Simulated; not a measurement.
# CH4FN: single points with varied inputs, part 2 of 2

Gaussian basis; the settings change from run to run. The steps go on from the part before.

## Step 7: wB97/6-31G

This run has a grid of angular degree 23.

File in.yaml:

```yaml
crystal:
  periodic: [false, false, false]
  atoms:
    - {symbol: N, position_ang: [-0.458625, -0.120829, -0.759838]}
    - {symbol: C, position_ang: [0.444156, -0.110176, 0.313172]}
    - {symbol: F, position_ang: [0.043149, 0.710136, 1.382030]}
    - {symbol: H, position_ang: [-1.364135, -0.489921, -0.506135]}
    - {symbol: H, position_ang: [-0.568682, 0.787490, -1.188073]}
    - {symbol: H, position_ang: [0.551367, -1.115049, 0.726415]}
    - {symbol: H, position_ang: [1.414072, 0.270348, -0.013170]}
basis:
  gaussian: {orbitals: 6-31G, final_grid: {core_spheres: 8, valence_spheres: 7, degree: 23}}
hamiltonian: {xc: {name: wB97}}
```

Launch:

```
dft run in.yaml --threads 2 --pin off --events-out ev --progress --plain --max-ram 4352MiB
```

Log, cut to the lines that bear on the results:

```text
Functional definition: wB97
  name "wB97"
  cite "Chai & Head-Gordon, J. Chem. Phys. 128, 084106 (2008) doi:10.1063/1.2834918"
  cite "Becke, J. Chem. Phys. 107, 8554 (1997) doi:10.1063/1.475007"
[...]
  # The coefficients of nought are those of the uniform gas.
[...]
      + integral(e_c_pw_opposite_spin*poly(b97_u_opposite, 1, cos1, cos2, cos3, cos4))
462 factors; integrals over basis functions are off by at most 2.2e-4 eV
196 factors; integrals over basis functions are off by at most 1.4e-5 eV
[...]
mean field -5306.52189494 eV, -195.0110827493 hartree, gradient 4.8e-5 eV, S^2 0.000000; 0 other end points of the search recorded, 0 dependent functions left out
reference -5306.52189164 eV, -195.0110826280 hartree; 13, 13 occupied and 22, 22 virtual orbitals, 462 factors
Total energy: -5306.52189164 eV, -195.0110826280 hartree
```

Wall time 0.3 s (2 threads of Arm Neoverse V2, shared host).

## Step 8: CAM-B3LYP/def2-mTZVP

This run has multiplicity 3, atoms shaken by 0.08 Å, a grid of angular degree 23, a point charge of 0.50 e beside it, D3(BJ) dispersion.

File in.yaml:

```yaml
crystal:
  periodic: [false, false, false]
  atoms:
    - {symbol: N, position_ang: [-0.412232, -0.188321, -0.684183]}
    - {symbol: C, position_ang: [0.602479, -0.234248, 0.328013]}
    - {symbol: F, position_ang: [-0.005574, 0.636391, 1.309074]}
    - {symbol: H, position_ang: [-1.401432, -0.458383, -0.596863]}
    - {symbol: H, position_ang: [-0.456616, 1.015396, -1.358262]}
    - {symbol: H, position_ang: [0.674794, -1.306476, 0.654984]}
    - {symbol: H, position_ang: [1.455233, 0.311831, -0.119285]}
basis:
  gaussian: {orbitals: def2-mTZVP, final_grid: {core_spheres: 8, valence_spheres: 7, degree: 23}, point_charges: [{charge: 0.50, position_ang: [4.856, 0.598, 0.217]}]}
magnetization: {spin_polarized: true, initial_magnetization: 2}
hamiltonian: {xc: {name: CAM-B3LYP}, dispersion: d3bj}
output: {forces: true}
```

Launched as before.

Log, cut to the lines that bear on the results:

```text
Functional definition: CAM-B3LYP
  name "CAM-B3LYP"
  cite "Yanai, Tew & Handy, Chem. Phys. Lett. 393, 51 (2004) doi:10.1016/j.cplett.2004.06.011"
  cite "Iikura, Tsuneda, Yanai & Hirao, J. Chem. Phys. 115, 3540 (2001) doi:10.1063/1.1383587"
  cite "Becke, Phys. Rev. A 38, 3098 (1988) doi:10.1103/PhysRevA.38.3098"
  cite "Lee, Yang & Parr, Phys. Rev. B 37, 785 (1988) doi:10.1103/PhysRevB.37.785"
  cite "Vosko, Wilk & Nusair, Can. J. Phys. 58, 1200 (1980) doi:10.1139/p80-159"
[...]
  # Exact exchange under (alpha + beta erf(omega r))/r, Becke's under what is left of 1/r.
[...]
626 factors; integrals over basis functions are off by at most 1.0e-3 eV
180 factors; integrals over basis functions are off by at most 1.8e-5 eV
[...]
mean field -5302.68528597 eV, -194.8700899703 hartree, gradient 7.2e-5 eV, S^2 2.005445; 0 other end points of the search recorded, 0 dependent functions left out
[...]
reference -5302.68538250 eV, -194.8700935176 hartree; 14, 12 occupied and 55, 57 virtual orbitals, 626 factors
Total energy: -5302.73839881 eV, -194.8720418312 hartree
Atom 0 at    -0.412232    -0.188321    -0.684183 Å, force    -0.645907     0.356078     0.283711 eV/Å
Atom 1 at     0.602479    -0.234248     0.328013 Å, force    -2.202160    -0.285549     0.090097 eV/Å
Atom 2 at    -0.005574     0.636391     1.309074 Å, force     1.138291    -1.455778    -0.682861 eV/Å
Atom 3 at    -1.401432    -0.458383    -0.596863 Å, force     0.523163    -0.884537     0.645252 eV/Å
Atom 4 at    -0.456616     1.015396    -1.358262 Å, force     0.441488     1.386789    -1.367258 eV/Å
Atom 5 at     0.674794    -1.306476     0.654984 Å, force     0.739167     1.408011     0.449438 eV/Å
Atom 6 at     1.455233     0.311831    -0.119285 Å, force    -0.025827    -0.564365     0.587197 eV/Å
Dipole moment:     0.021394    -0.789474     0.211454 e Å
```

Wall time 1 s (2 threads of Arm Neoverse V2, shared host).

Largest force 2.222 eV/Å, dipole 3.93 D, ⟨S²⟩ 2.005.

## Step 9: wB97X-V/def2-mTZVPP

File in.yaml:

```yaml
crystal:
  periodic: [false, false, false]
  atoms:
    - {symbol: N, position_ang: [-0.458625, -0.120829, -0.759838]}
    - {symbol: C, position_ang: [0.444156, -0.110176, 0.313172]}
    - {symbol: F, position_ang: [0.043149, 0.710136, 1.382030]}
    - {symbol: H, position_ang: [-1.364135, -0.489921, -0.506135]}
    - {symbol: H, position_ang: [-0.568682, 0.787490, -1.188073]}
    - {symbol: H, position_ang: [0.551367, -1.115049, 0.726415]}
    - {symbol: H, position_ang: [1.414072, 0.270348, -0.013170]}
basis:
  gaussian: {orbitals: def2-mTZVPP}
hamiltonian: {xc: {name: wB97X-V}}
```

Launched as before.

Log, cut to the lines that bear on the results:

```text
Functional definition: wB97X-V
  name "wB97X-V"
  cite "Mardirossian & Head-Gordon, Phys. Chem. Chem. Phys. 16, 9904 (2014) doi:10.1039/C3CP54374A"
  cite "Becke, J. Chem. Phys. 107, 8554 (1997) doi:10.1063/1.475007"
  cite "Vydrov & Van Voorhis, J. Chem. Phys. 133, 244103 (2010) doi:10.1063/1.3521275"
[...]
      + integral(e_c_pw_opposite_spin*poly(b97_u_opposite, cos0, cos1)) + vv10(b, c)
722 factors; their error is unknown
189 factors; integrals over basis functions are off by at most 8.8e-6 eV
[...]
mean field -5309.48038055 eV, -195.1198050903 hartree, gradient 6.8e-5 eV, S^2 0.000000; 0 other end points of the search recorded, 0 dependent functions left out
reference -5309.48037950 eV, -195.1198050514 hartree; 13, 13 occupied and 74, 74 virtual orbitals, 722 factors
Total energy: -5309.48037950 eV, -195.1198050514 hartree
```

Run time: 1.9 s. Hardware: 2 threads of Arm Neoverse V2, shared host.

## Step 10: wB97M-V/ANO-RCC-VTZP

Options: charge +1, multiplicity 2, restricted open-shell orbitals, coordinates scaled by 0.92, a grid of angular degree 47, the search for lower states set to light.

File in.yaml:

```yaml
crystal:
  periodic: [false, false, false]
  atoms:
    - {symbol: N, position_ang: [-0.421935, -0.111162, -0.699051]}
    - {symbol: C, position_ang: [0.408623, -0.101362, 0.288118]}
    - {symbol: F, position_ang: [0.039697, 0.653325, 1.271467]}
    - {symbol: H, position_ang: [-1.255004, -0.450727, -0.465645]}
    - {symbol: H, position_ang: [-0.523188, 0.724491, -1.093028]}
    - {symbol: H, position_ang: [0.507258, -1.025845, 0.668302]}
    - {symbol: H, position_ang: [1.300946, 0.248720, -0.012116]}
basis:
  gaussian: {orbitals: ANO-RCC-VTZP, final_grid: {core_spheres: 20, valence_spheres: 16, degree: 47}}
total_charge: 1
magnetization: {spin_polarized: false, initial_magnetization: 1}
hamiltonian: {xc: {name: wB97M-V}}
scf: {lower_state_search: light}
output: {forces: true}
```

Same command.

Log, cut to the lines that bear on the results:

```text
Functional definition: wB97M-V
  name "wB97M-V"
  cite "Mardirossian & Head-Gordon, J. Chem. Phys. 144, 214110 (2016) doi:10.1063/1.4952647"
  cite "Becke, J. Chem. Phys. 107, 8554 (1997) doi:10.1063/1.475007"
  cite "Vydrov & Van Voorhis, J. Chem. Phys. 133, 244103 (2010) doi:10.1063/1.3521275"
  # Of w^i u^j: cxij and so on, Table III.
[...]
  gx(w, u) = 1 - cx + cx01*u + cx10*w
  gss(w, u) = css00 + css04*u^4 + css10*w + css20*w^2 + css43*w^4*u^3
  gos(w, u) = cos00 + cos10*w + (cos20 + cos21*u)*w^2 + (cos60 + cos61*u)*w^6
[...]
      + integral(e_c_pw_mod_opposite_spin*gos(b97_w_opposite, b97_u_opposite)) + vv10(b, c)
901 factors; their error is unknown
245 factors; integrals over basis functions are off by at most 1.1e-5 eV
[...]
mean field -5300.88792113 eV, -194.8040380305 hartree, gradient 1.2e-5 eV, S^2 0.750000; 4 other end points of the search recorded, 0 dependent functions left out
[...]
reference -5300.88797094 eV, -194.8040398612 hartree; 13, 12 occupied and 133, 134 virtual orbitals, 901 factors
Total energy: -5300.88797094 eV, -194.8040398612 hartree
Relativity: scalar
Atom 0 at    -0.421935    -0.111162    -0.699051 Å, force    -1.828487    -0.026961    -2.183363 eV/Å
Atom 1 at     0.408623    -0.101362     0.288118 Å, force     5.513467    -1.702823     3.241510 eV/Å
Atom 2 at     0.039697     0.653325     1.271467 Å, force    -2.477910     2.878939     2.502458 eV/Å
Atom 3 at    -1.255004    -0.450727    -0.465645 Å, force    -4.970744    -3.021111     0.331374 eV/Å
Atom 4 at    -0.523188     0.724491    -1.093028 Å, force    -0.285161     4.503405    -3.685545 eV/Å
Atom 5 at     0.507258    -1.025845     0.668302 Å, force     0.571696    -3.648629     1.142191 eV/Å
Atom 6 at     1.300946     0.248720    -0.012116 Å, force     3.477138     1.017181    -1.348625 eV/Å
Dipole moment:    -0.278548    -0.261624    -0.814991 e Å
```

Run time: 20 s. Hardware: 2 threads of Arm Neoverse V2, shared host; peak memory 0.49 GiB.

Largest force 6.619 eV/Å.

## Step 11: The runs in one table

```
               level  charge  multiplicity               geometry  functions  energy (eV)    time
       HSE06/pcseg-2       0             1   scaled, point charge        146    -5299.354   4.8 s
  revPBE0/def2-TZVPP       0             1                relaxed        149    -5308.934   1.6 s
    r2SCAN/6-31++G**       1             2                relaxed         81    -5296.018   4.9 s
    SVWN5/cc-pVTZ-DK       0             1                relaxed        146    -5274.990  0.75 s
    BLYP/aug-cc-pVDZ      -1             2  relaxed, point charge        105    -5309.428   4.4 s
          wB97/6-31G       0             1                relaxed         35    -5306.522   0.3 s
CAM-B3LYP/def2-mTZVP       0             3   shaken, point charge         69    -5302.738     1 s
 wB97X-V/def2-mTZVPP       0             1                relaxed         87    -5309.480   1.9 s
wB97M-V/ANO-RCC-VTZP       1             2                 scaled        146    -5300.888    20 s
```

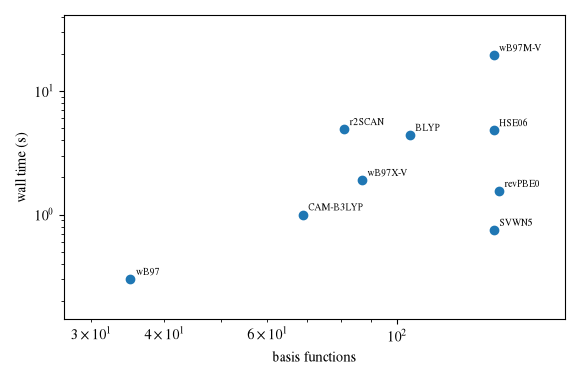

Wall time against the number of basis functions (shared host).

## Step 12: Results

What follows sums up all 2 parts.

```
                                         quantity                       value
                                             runs                           9
                                         quickest           wB97/6-31G, 0.3 s
                                          slowest  wB97M-V/ANO-RCC-VTZP, 20 s
spread of total energies, same state and geometry                     34.5 eV
                  dipole, same state and geometry              1.17 to 1.18 D
```

Run time spans a factor of 65, from wB97/6-31G to wB97M-V/ANO-RCC-VTZP. The jobs differ in tasks and options as well as level. The totals spread over 34 eV; they can't be compared across methods or bases. At the PBE0-D4/def2-TZVP geometry and in the same state, runs without warnings or point charges leave forces up to 0.73 eV/Å (SVWN5/cc-pVTZ-DK).
